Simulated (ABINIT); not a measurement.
# The band structure of CsPbI₂Br

CsPbI₂Br, tetragonal, space group P4/mmm (No. 123), with a = 6.375 Å and c = 5.962 Å. The bands below were taken from a PBE calculation by ABINIT (a plane-wave cutoff of 925 eV). Dots are the computed points. Zero is the top of the valence band.

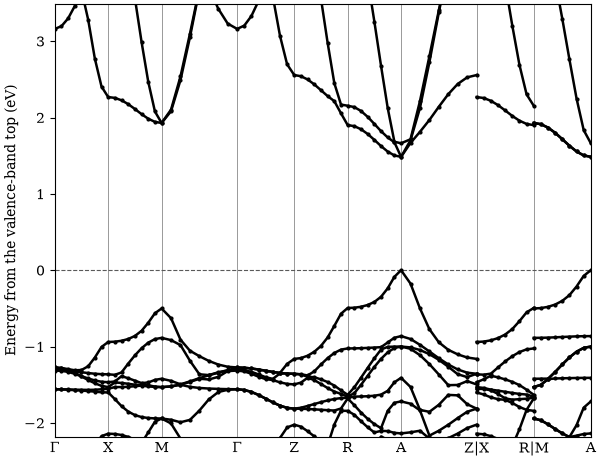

## Exercises

1. Where on the path is the highest filled state?
2. Where is the bottom of the conduction band?
3. Is the gap on this path direct, and how large is it?

## Answers

1. At A.
2. At A.
3. Direct, 1.48 eV.

Gaps from PBE tend to fall short of measured ones, often by a third or more. No spin–orbit coupling is included, which for Pb and I changes the bands noticeably. The structure is taken as given: this run doesn't tell whether it is the form that the compound takes at room conditions.

Measured cost of this study's runs, whether or not they are used above (ABINIT, PBE, CsPbI2Br, 5 atoms, cutoff 34 Ha), all on 8 MPI ranks of Intel Xeon Platinum 8488C (Sapphire Rapids), shared host:

| run | k-mesh | wall time |
| --- | --- | --- |
| SCF | 4×4×4 | 3.7 min |
| bands | – | 5.7 min |

Each time is that of one step. Some steps read the files of earlier runs, which need not all be listed here.
